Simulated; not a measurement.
## V_O (site 2) in Li5SbO5 (C2/m), charge −1

One charge state (−1) of a vacancy in Li5SbO5 (C2/m), run in a cell of 88 host atoms with 1 O taken out.

Method: plane-wave PAW DFT, PBEsol; relaxation and single points of a defect supercell at fixed charge in a uniform background.

### Step 1. The starting structure

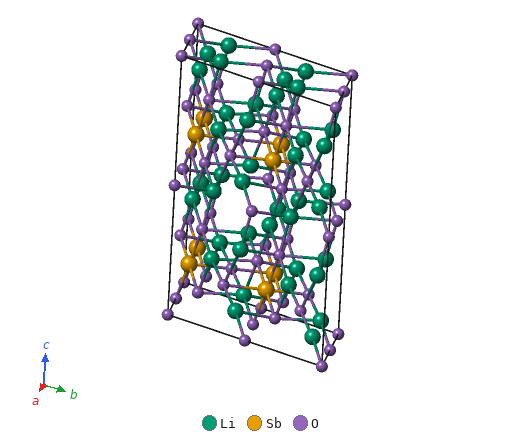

The cell as given, slightly off an axis (lithium teal, antimony orange, oxygen purple). Bonds to atoms that aren't drawn are left out. Some periodic images of atoms are drawn too.

The cell holds 87 atoms: 40 Li, 8 Sb and 39 O. Its edges and angles: a = 10.478 Å, b = 10.478 Å, c = 11.601 Å, α = 107.4°, β = 107.4°, γ = 45.2°. It derives from Li5SbO5 (space group C2/m). Nearest the centre at fractional (0.421, 0.421, 0.341): Li5 at 1.96 Å, Sb82 at 1.98 Å, Li3 at 2.07 Å, Li44 at 2.07 Å, Li22 at 2.07 Å, Li67 at 2.12 Å, O72 at 2.77 Å, O21 at 2.82 Å. The cell carries charge −1.

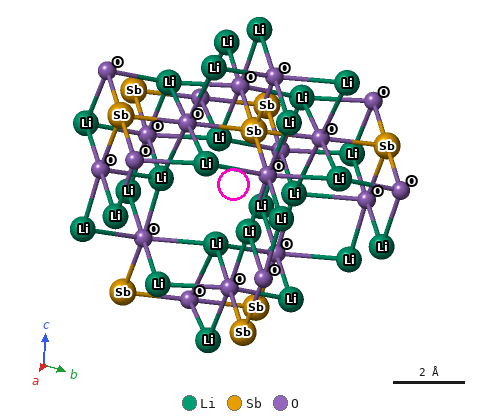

The atoms within 5 Å of the centre. A ring marks the centre wherever it is empty.

The host's dielectric constants go in as inputs: (3.28, 3.42, 3.24) for the electrons alone, principal values (10.17, 11.71, 14.19) with the ions, from a response run on this crystal (DFPT, PBEsol) at that run's own cell.

The cell's shortest repeat is 8.1 Å.

The run is spin-polarised, with the moment locked to 1 μB.

### Step 2. Relaxation, PBEsol

Each atom starts 0.05 Å or so off its site in a random direction: a symmetric start keeps its symmetry, and would miss off-centre moves and Jahn–Teller distortions. Forces are taken at one point at (¼, ¼, ¼). The cell holds 1 electron more than the neutral one, with a uniform background that keeps it neutral on the whole. The electron count is odd, so at least one spin is unpaired; this run locks the moment at 1 μB.

Input file qm1_M1.relax/input.yaml:

```yaml
crystal:
  lattice:
    - [9.67252098, -4.02857631, -0.00426999]
    - [9.67252098, 4.02857631, -0.00426999]
    - [-3.76185093, 0.0, 10.97365032]
  atoms:
    - { symbol: Li, position: [0.14416166, 0.14416166, 0.32854629] }
    - { symbol: Li, position: [0.0, 0.0, 0.25] }
    - { symbol: Li, position: [0.34427385, 0.34427385, 0.43001391] }
    - { symbol: Li, position: [0.15572615, 0.15572615, 0.06998609] }
    - { symbol: Li, position: [0.35583834, 0.35583834, 0.17145371] }
    - { symbol: Sb, position: [0.0, 0.0, 0.0] }
    - { symbol: O, position: [0.07251339, 0.07251339, 0.41288109] }
    - { symbol: O, position: [0.25, 0.25, 0.0] }
    - { symbol: O, position: [0.07895528, 0.07895528, 0.15926924] }
    - { symbol: O, position: [0.42748661, 0.42748661, 0.08711891] }
    - { symbol: Li, position: [0.14416166, 0.14416166, 0.82854629] }
    - { symbol: Li, position: [0.0, 0.0, 0.75] }
    - { symbol: Li, position: [0.34427385, 0.34427385, 0.93001391] }
    - { symbol: Li, position: [0.15572615, 0.15572615, 0.56998609] }
    - { symbol: Li, position: [0.35583834, 0.35583834, 0.67145371] }
    - { symbol: Sb, position: [0.0, 0.0, 0.5] }
    - { symbol: O, position: [0.07251339, 0.07251339, 0.91288109] }
    - { symbol: O, position: [0.25, 0.25, 0.5] }
    - { symbol: O, position: [0.42104472, 0.42104472, 0.84073076] }
    - { symbol: O, position: [0.07895528, 0.07895528, 0.65926924] }
    - { symbol: O, position: [0.42748661, 0.42748661, 0.58711891] }
    - { symbol: Li, position: [0.14416166, 0.64416166, 0.32854629] }
    - { symbol: Li, position: [0.0, 0.5, 0.25] }
    - { symbol: Li, position: [0.34427385, 0.84427385, 0.43001391] }
    - { symbol: Li, position: [0.15572615, 0.65572615, 0.06998609] }
    - { symbol: Li, position: [0.35583834, 0.85583834, 0.17145371] }
    - { symbol: Sb, position: [0.0, 0.5, 0.0] }
    - { symbol: O, position: [0.07251339, 0.57251339, 0.41288109] }
    - { symbol: O, position: [0.25, 0.75, 0.0] }
    - { symbol: O, position: [0.42104472, 0.92104472, 0.34073076] }
    - { symbol: O, position: [0.07895528, 0.57895528, 0.15926924] }
    - { symbol: O, position: [0.42748661, 0.92748661, 0.08711891] }
    - { symbol: Li, position: [0.14416166, 0.64416166, 0.82854629] }
    - { symbol: Li, position: [0.0, 0.5, 0.75] }
    - { symbol: Li, position: [0.34427385, 0.84427385, 0.93001391] }
    - { symbol: Li, position: [0.15572615, 0.65572615, 0.56998609] }
    - { symbol: Li, position: [0.35583834, 0.85583834, 0.67145371] }
    - { symbol: Sb, position: [0.0, 0.5, 0.5] }
    - { symbol: O, position: [0.07251339, 0.57251339, 0.91288109] }
    - { symbol: O, position: [0.25, 0.75, 0.5] }
    - { symbol: O, position: [0.42104472, 0.92104472, 0.84073076] }
    - { symbol: O, position: [0.07895528, 0.57895528, 0.65926924] }
    - { symbol: O, position: [0.42748661, 0.92748661, 0.58711891] }
    - { symbol: Li, position: [0.64416166, 0.14416166, 0.32854629] }
    - { symbol: Li, position: [0.5, 0.0, 0.25] }
    - { symbol: Li, position: [0.84427385, 0.34427385, 0.43001391] }
    - { symbol: Li, position: [0.65572615, 0.15572615, 0.06998609] }
    - { symbol: Li, position: [0.85583834, 0.35583834, 0.17145371] }
    - { symbol: Sb, position: [0.5, 0.0, 0.0] }
    - { symbol: O, position: [0.57251339, 0.07251339, 0.41288109] }
    - { symbol: O, position: [0.75, 0.25, 0.0] }
    - { symbol: O, position: [0.92104472, 0.42104472, 0.34073076] }
    - { symbol: O, position: [0.57895528, 0.07895528, 0.15926924] }
    - { symbol: O, position: [0.92748661, 0.42748661, 0.08711891] }
    - { symbol: Li, position: [0.64416166, 0.14416166, 0.82854629] }
    - { symbol: Li, position: [0.5, 0.0, 0.75] }
    - { symbol: Li, position: [0.84427385, 0.34427385, 0.93001391] }
    - { symbol: Li, position: [0.65572615, 0.15572615, 0.56998609] }
    - { symbol: Li, position: [0.85583834, 0.35583834, 0.67145371] }
    - { symbol: Sb, position: [0.5, 0.0, 0.5] }
    - { symbol: O, position: [0.57251339, 0.07251339, 0.91288109] }
    - { symbol: O, position: [0.75, 0.25, 0.5] }
    - { symbol: O, position: [0.92104472, 0.42104472, 0.84073076] }
    - { symbol: O, position: [0.57895528, 0.07895528, 0.65926924] }
    - { symbol: O, position: [0.92748661, 0.42748661, 0.58711891] }
    - { symbol: Li, position: [0.64416166, 0.64416166, 0.32854629] }
    - { symbol: Li, position: [0.5, 0.5, 0.25] }
    - { symbol: Li, position: [0.84427385, 0.84427385, 0.43001391] }
    - { symbol: Li, position: [0.65572615, 0.65572615, 0.06998609] }
    - { symbol: Li, position: [0.85583834, 0.85583834, 0.17145371] }
    - { symbol: Sb, position: [0.5, 0.5, 0.0] }
    - { symbol: O, position: [0.57251339, 0.57251339, 0.41288109] }
    - { symbol: O, position: [0.75, 0.75, 0.0] }
    - { symbol: O, position: [0.92104472, 0.92104472, 0.34073076] }
    - { symbol: O, position: [0.57895528, 0.57895528, 0.15926924] }
    - { symbol: O, position: [0.92748661, 0.92748661, 0.08711891] }
    - { symbol: Li, position: [0.64416166, 0.64416166, 0.82854629] }
    - { symbol: Li, position: [0.5, 0.5, 0.75] }
    - { symbol: Li, position: [0.84427385, 0.84427385, 0.93001391] }
    - { symbol: Li, position: [0.65572615, 0.65572615, 0.56998609] }
    - { symbol: Li, position: [0.85583834, 0.85583834, 0.67145371] }
    - { symbol: Sb, position: [0.5, 0.5, 0.5] }
    - { symbol: O, position: [0.57251339, 0.57251339, 0.91288109] }
    - { symbol: O, position: [0.75, 0.75, 0.5] }
    - { symbol: O, position: [0.92104472, 0.92104472, 0.84073076] }
    - { symbol: O, position: [0.57895528, 0.57895528, 0.65926924] }
    - { symbol: O, position: [0.92748661, 0.92748661, 0.58711891] }
  host:
    repeats: [2, 2, 2]
    atoms:
      - { symbol: Li, position: [0.28832333, 0.28832333, 0.65709259] }
      - { symbol: Li, position: [0.0, 0.0, 0.5] }
      # ... 9 more atoms of the perfect host
total_charge: -1
basis:
  ecutwfc: 420
  xc_grid: 2
hamiltonian:
  xc: pbesol
kpoints:
  mp_grid: { grid: [1, 1, 1], shift: [0.25, 0.25, 0.25] }
magnetization:
  spin_polarized: true
  initial_magnetization: 1
  spin_locking: { lock_magnetization: hard }
scf:
  occupations: { method: fixed }
  max_iter: 80
output:
  forces: true
  charged_corrections:
    epsilon: [3.28, 3.42, 3.24]
    static_epsilon: [[14.06, 0.0, 0.71], [0.0, 11.71, 0.0], [0.71, 0.0, 10.3]]
    defect_position: [0.421045, 0.421045, 0.340731]
relax:
  f_tol: 0.02
  max_steps: 80
  random_displacement: { amplitude: 0.05, seed: 5950 }
checkpoint:
  write: "../qm1_M1.relax.run"
  compress: false
  write_wavefunctions: true
  write_every: 100000
```

Command:

```console
dft run input.yaml --threads 4 --pin off --max-ram 7536MiB --backend cpu --events-out ev --progress --plain --runs-dir out
```

Numbers of over 12 decimals in the logs are rounded to 6 here.

Output:

```text
[... repeated set-up lines and file paths are left out, and long positions are rounded to six places ...]
Engine: dft, x86_64-unknown-linux-gnu
Pseudopotentials: kind: paw
Pseudopotential: Li, paw, valence charge 3, recommended cutoff 420 eV (normal), Li.paw
Pseudopotential: Sb, paw, valence charge 15, recommended cutoff 420 eV (normal), Sb.paw
Pseudopotential: O, paw, valence charge 6, recommended cutoff 420 eV (normal), O.paw
Functional definition: PBEsol
  exchange = pbesol_x
  correlation = pbesol_c
Crystal: 87 atoms, lattice volume = 855.080 Å³
Basis set: ecut = 420 eV, 16739 PW (Γ), exchange–correlation on 144×144×160 points (8 copies of the dense FFT grid, shifted against one another)
Bands: 325, of which v1, the nominal top of the filled ones, is band 238 counted from 1 (237 counted from 0)
Symmetry: 1 space group operations
k-points: 1
Non-local potential: Li, projectors of the file, l = 0: 3, l = 1: 2, l = 2: 1
Non-local potential: Sb, projectors of the file, l = 0: 2, l = 1: 2, l = 2: 2, l = 3: 2
Non-local potential: O, projectors of the file, l = 0: 2, l = 1: 2, l = 2: 1
PAW form: soft (Blöchl's): semilocal exchange-correlation on the pseudo side does not see the compensation charge
PAW frozen core: Sb, regenerated for the run's functional, and the local potential with it (the file was generated under x = pbe(κ = 0.804, μ = 0.219515), c = pbe(β = 0.066725))
PAW frozen core: O, regenerated for the run's functional, and the local potential with it (the file was generated under x = pbe(κ = 0.804, μ = 0.219515), c = pbe(β = 0.066725))
PAW one-centre angular grid: Li, 110 points (default); XC on 64 Gauss nodes
PAW one-centre angular grid: Sb, 590 points (default); XC on 64 Gauss nodes
PAW one-centre angular grid: O, 110 points (default); XC on 64 Gauss nodes
Initial density: superposition of atomic densities (chi_scale 0.1, normalization cell, long waves kept (reshape's long-wave potential 0.39 eV rms))
Starting moments: Σ|m| = 1 μB on 87 of 87 sites
Initial wavefunctions: pseudopotential atomic-orbital guess
Functional: x = pbesol(κ = 0.804, μ = 0.123457), c = pbesol(β = 0.046)
SCF iter   1: F=—  HF=-81328.437833 eV  |F-HF|=—  |Δ(HF+E_count)|=         —  Δρ=3.65e-2 (↑3.52e-2 ↓3.65e-2)  dr2=5.38e1  dr2_m=4.06e-2  M=1.000 μB ∫|m|=1.024 μB  β_m=0.30  ethr=3.10e-3  ⟨swp⟩=4.0  Hψ=2064  notcnv=0  defer=166
preconditioner: auto → Resta (q_TF=auto, 2.474 Å⁻¹)  ε∞=3.1  [insulator: Δε(μ)=0.785 eV  Ē_g=15.493 eV  n_scr=210 (ndim 8)  ℏωp=22.5 eV  f_vac=0.000  ε∞_Penn≈3.1]
spin=Collinear: Resta preconditioning applied to the charge; magnetization (m = ρ↑ − ρ↓) channel mixes plain (no charge-response kernel on spin).
SCF iter   2: F=—  HF=-81318.302791 eV  |F-HF|=—  |Δ(HF+E_count)|=    1.01e1  Δρ=2.44e-2 (↑2.31e-2 ↓2.44e-2)  dr2=2.10e1  dr2_m=1.46e-2  M=1.000 μB ∫|m|=1.029 μB  β_m=0.52  ethr=3.10e-3  ⟨swp⟩=2.0  Hψ=836  notcnv=0  defer=166
SCF iter   3: F=—  HF=-81312.709948 eV  |F-HF|=—  |Δ(HF+E_count)|=    5.59e0  Δρ=7.90e-3 (↑7.70e-3 ↓7.90e-3)  dr2=2.65e0  dr2_m=7.54e-3  M=1.000 μB ∫|m|=1.059 μB  β_m=0.54  ethr=3.10e-3  ⟨swp⟩=2.0  Hψ=999  notcnv=0  defer=167
SCF iter   4: F=—  HF=-81312.241927 eV  |F-HF|=—  |Δ(HF+E_count)|=   4.68e-1  Δρ=2.74e-3 (↑2.68e-3 ↓2.74e-3)  dr2=3.68e-1  dr2_m=8.49e-4  M=1.000 μB ∫|m|=1.068 μB  β_m=0.64  ethr=5.58e-4  ⟨swp⟩=2.0  Hψ=706  notcnv=0  defer=170
SCF iter   5: F=—  HF=-81312.246904 eV  |F-HF|=—  |Δ(HF+E_count)|=   4.98e-3  Δρ=1.30e-3 (↑1.30e-3 ↓1.29e-3)  dr2=6.97e-2  dr2_m=5.51e-5  M=1.000 μB ∫|m|=1.074 μB  β_m=0.68  ethr=7.75e-5  ⟨swp⟩=2.0  Hψ=884  notcnv=0  defer=171
SCF iter   6: F=—  HF=-81312.259481 eV  |F-HF|=—  |Δ(HF+E_count)|=   1.26e-2  Δρ=5.56e-4 (↑5.51e-4 ↓5.56e-4)  dr2=1.21e-2  dr2_m=1.89e-5  M=1.000 μB ∫|m|=1.076 μB  β_m=0.72  ethr=1.47e-5  ⟨swp⟩=2.0  Hψ=789  notcnv=0  defer=171
SCF iter   7: F=—  HF=-81312.264866 eV  |F-HF|=—  |Δ(HF+E_count)|=   5.39e-3  Δρ=3.23e-4 (↑3.22e-4 ↓3.23e-4)  dr2=3.44e-3  dr2_m=1.39e-6  M=1.000 μB ∫|m|=1.077 μB  β_m=0.67  ethr=2.54e-6  ⟨swp⟩=2.0  Hψ=785  notcnv=0  defer=171
SCF iter   8: F=—  HF=-81312.264818 eV  |F-HF|=—  |Δ(HF+E_count)|=   4.81e-5  Δρ=1.13e-4 (↑1.13e-4 ↓1.09e-4)  dr2=4.10e-4  dr2_m=1.38e-6  M=1.000 μB ∫|m|=1.077 μB  β_m=0.73  ethr=7.24e-7  ⟨swp⟩=2.0  Hψ=951  notcnv=0  defer=171
SCF iter   9: F=—  HF=-81312.265149 eV  |F-HF|=—  |Δ(HF+E_count)|=   3.31e-4  Δρ=3.59e-5 (↑3.59e-5 ↓3.55e-5)  dr2=4.32e-5  dr2_m=1.12e-7  M=1.000 μB ∫|m|=1.077 μB  β_m=0.75  ethr=8.64e-8  ⟨swp⟩=2.0  Hψ=775  notcnv=0  defer=171
SCF iter  10: F=—  HF=-81312.265178 eV  |F-HF|=—  |Δ(HF+E_count)|=   2.83e-5  Δρ=2.73e-5 (↑2.73e-5 ↓2.73e-5)  dr2=2.15e-5  dr2_m=4.31e-8  M=1.000 μB ∫|m|=1.077 μB  β_m=0.64  ethr=2.11e-9  ⟨swp⟩=4.0  Hψ=1665  notcnv=0
SCF iter  11: F=-81312.265178 eV  HF=-81312.265177 eV  |F-HF|=8.75e-7  |Δ(HF+E_count)|=   9.63e-7  Δρ=6.19e-6 (↑6.09e-6 ↓6.19e-6)  dr2=1.34e-6  dr2_m=7.48e-9  M=1.000 μB ∫|m|=1.077 μB  ethr=2.11e-9  ⟨swp⟩=2.0  Hψ=1560  notcnv=0
SCF 1 converged in 11 iterations: F = -81312.265178 eV  dr2 = 1.34e-6
  greatest PAW one-centre occupation: 1.000 electrons in one spin orbital (limit 2), on the Li atom at site 57 (counted from 0), in its partial waves of l = 0
[...]
relax step   8: F+E_penalty+E_count = -81314.57820588 eV  Δ(F+E_penalty+E_count) = -1.095e-2 eV  max|allowed force component| = 4.834e-2 eV/Å  Δτ_max = 0.1000 Å  (9 SCF iters, accepted)
relax step   9: F+E_penalty+E_count = -81314.54128219 eV  Δ(F+E_penalty+E_count) = +3.692e-2 eV  max|allowed force component| = 3.277e-1 eV/Å  Δτ_max = 0.0811 Å  (7 SCF iters, dr2 threshold 8.03e-7 eV, rejected (line search))
relax step  10: F+E_penalty+E_count = -81314.58252776 eV  Δ(F+E_penalty+E_count) = -4.322e-3 eV  max|allowed force component| = 1.618e-2 eV/Å  Δτ_max = 0.0405 Å  (9 SCF iters, accepted)
relax step  11: F+E_penalty+E_count = -81314.58358667 eV  Δ(F+E_penalty+E_count) = -1.059e-3 eV  max|allowed force component| = 2.331e-2 eV/Å  Δτ_max = 0.0393 Å  (7 SCF iters, accepted)
relax step  12: F+E_penalty+E_count = -81314.58067122 eV  Δ(F+E_penalty+E_count) = +2.915e-3 eV  max|allowed force component| = 1.009e-1 eV/Å  Δτ_max = 0.0298 Å  (8 SCF iters, rejected (line search))
[...]
relax step  13: F+E_penalty+E_count = -81314.58444742 eV  Δ(F+E_penalty+E_count) = -8.608e-4 eV  max|allowed force component| = 8.464e-3 eV/Å  Δτ_max = 0.0149 Å  (7 SCF iters, accepted)
NSCF: frozen V_eff on 1 k-points
the band table was solved once a step of the walk had ended and its energy, with any forces and stress, was formed, with the checks that follow a solve (3092 applications of the Hamiltonian). They found nothing against the state; [...]
SCF converged after 7 iterations
Stability checked in part: among states of this total moment the steps that led to this state did not find it unstable. No probe was made; neither looks for a lower state of another moment (fixed_total_moment; see scf.lower_state_search)
Magnetization: 1.0000 μB (238.0000 up, 237.0000 down)
Absolute magnetization: 1.0609 μB (∫|ρ↑−ρ↓|, with the PAW one-centre terms)
Spin contamination: 0.0005 ħ² per cell (⟨S²⟩ above its minimum at these occupations)
Per-site moments (μB) at R_I (Å): [(0.00040911, 0.787389), (0.000175693, 0.797517), (0.000568953, 0.792311), [... 84 left out ...]
Free energy (F): -81314.584447 eV
Harris-Foulkes:  -81314.584447 eV  (|F-HF|=4.95e-9)
Internal energy: -81314.584447 eV  (E = F + TS)
E sigma→0 (E₀):  -81314.584447 eV
Fermi energy:    8.151334 (↑ 8.151334, ↓ 6.155169) eV
--- Per-component energies (eV) ---
  E_band       = -5072.151597
  E_kinetic    = 9471.172028
  E_local      = -35843.130806  (includes V_loc(G=0)·N_el)
  E_nonlocal   = 3545.022440
  E_hartree    = 14362.227362
  E_xc         = -4419.389957
  E_vxc        = -5043.780114  (∫ρ·V_xc dr)
  E_paw        = -42793.117577  (= ΣΔE_a)
  E_vpaw       = -5925.987164  (= ΣTr[D̂ρ^β])
  E_aug_tail   = 0.095935  (compensation charges beyond the density's cutoff)
  E_ewald      = -25641.494957
  E_core_change = 4.031085  (= ΣΔE_core)
  E_smearing   = -0.000000  (= −TS)
  E_closure    = 0.000000  (closes the sum)
  E_deformation_potential = -16.365089  (in the stress; not in F)
  Σ components = -81314.584447   (vs F -81314.584447, Δ=0.00e0)
--- Forces (eV/Å), atoms counted from 1 ---
  atom   1  Li     0.00094665     0.00231053     0.00193834
  atom   2  Li    -0.00251968     0.00226964     0.00066898
  atom   3  Li    -0.00122033    -0.00304125     0.00356997
  [... 1 atom left out ...]
  atom   5  Li     0.00084265    -0.00131275     0.00142979
  [... 15 atoms left out ...]
  atom  21  O      0.00174206     0.00314001    -0.00330677
  atom  22  Li    -0.00078453     0.00053817    -0.00369668
  [... 17 atoms left out ...]
  atom  40  O      0.00249363    -0.00846399    -0.00346850
  [... 3 atoms left out ...]
  atom  44  Li     0.00157381    -0.00017731    -0.00237509
  [... 17 atoms left out ...]
  atom  62  O      0.00055264     0.00548230     0.00296131
  [... 4 atoms left out ...]
  atom  67  Li    -0.00035391     0.00024055     0.00145307
  [... 4 atoms left out ...]
  atom  72  O     -0.00227753    -0.00128665     0.00349996
  [... 9 atoms left out ...]
  atom  82  Sb     0.00099082     0.00191943    -0.00235273
  [... 5 atoms left out ...]
  max |Σ_I F_I| component: 4.30e-5 eV/Å
--- Charged-cell corrections in eV (Makov–Payne, q = -1.000 e, ε = [[14.060, 0.000, 0.710], [0.000, 11.710, 0.000], [0.710, 0.000, 10.300]]) ---
  F (periodic)     = -81314.584447  (uncorrected; the corrections below are reported, never added to it)
  E_corr1          = +0.174125  (monopole, q²α_M/2ε̄L, of the cell on which ε is isotropic)
  F Makov-Payne    = -81314.410322  (F + E_corr1; no measured alignment; for a localised charge, not one spread in a band: unchecked)
  no potential alignment in this run, which stands beside a crystal: run the host's input off dft write-host-input, and read the two finished runs by dft place-levels (neither reads a slab, a wire or a sheet, whose cell leaves a vacuum)
--- Band table (eV) ---
  k-point 0 ↑: bands = ["-37.5632", "-37.5426", "-37.5058", "-37.4851", [... 317 left out ...] "17.0025", "17.0640", "17.1277", "17.3195"]
  k-point 0 ↓: bands = ["-37.5626", "-37.5419", "-37.5052", "-37.4845", [... 317 left out ...] "17.0273", "17.0881", "17.1594", "17.3399"]
--- Relaxed structure (13 steps of the walk, 10 accepted, 0 SCFs on fresh bases) ---
  F+E_penalty+E_count = -81314.58444742 eV   max|allowed force component| = 8.464e-3 eV/Å
  atoms:
    - { symbol: Li, position: [0.140759, 0.140591, 0.325900] }
    - { symbol: Li, position: [0.006852, -0.008648, 0.251062] }
    - { symbol: Li, position: [0.339688, 0.338765, 0.450306] }
    [... 1 atom left out ...]
    - { symbol: Li, position: [0.353077, 0.349500, 0.155296] }
    [... 15 atoms left out ...]
    - { symbol: O, position: [0.428920, 0.417020, 0.595421] }
    - { symbol: Li, position: [0.124299, 0.651591, 0.327385] }
    [... 17 atoms left out ...]
    - { symbol: O, position: [0.242791, 0.764131, 0.530263] }
    [... 3 atoms left out ...]
    - { symbol: Li, position: [0.669710, 0.119783, 0.332679] }
    [... 17 atoms left out ...]
    - { symbol: O, position: [0.748236, 0.240211, 0.470726] }
    [... 4 atoms left out ...]
    - { symbol: Li, position: [0.508852, 0.520141, 0.243248] }
    [... 4 atoms left out ...]
    - { symbol: O, position: [0.565669, 0.583372, 0.405095] }
    [... 9 atoms left out ...]
    - { symbol: Sb, position: [0.484057, 0.496168, 0.484853] }
    [... 5 atoms left out ...]
```

Run time: 6 min. Hardware: 4 threads of Intel Xeon Platinum 8259CL at 2.50GHz (Skylake/Cascade Lake), shared host; peak memory 3.3 GiB; 23 min of CPU time.

(Part 1 of 3 ends here.)

[Logs are printed without paths, hosts, clocks, repeated set-up lines and the standing remarks that a program may print on its own settings, such as how far it seeks lower states.]

[Hosts, paths, dates, database ids (printed as entryN), source tags and the programs' standing remarks are cut or masked in the printed files.]

[A defect's name tells the site on which it was built; relaxed atoms can leave that site.]

[For some hosts the program warned that the k-mesh of the response run may be too coarse for force constants and the static dielectric constant; such warnings are not shown here.]
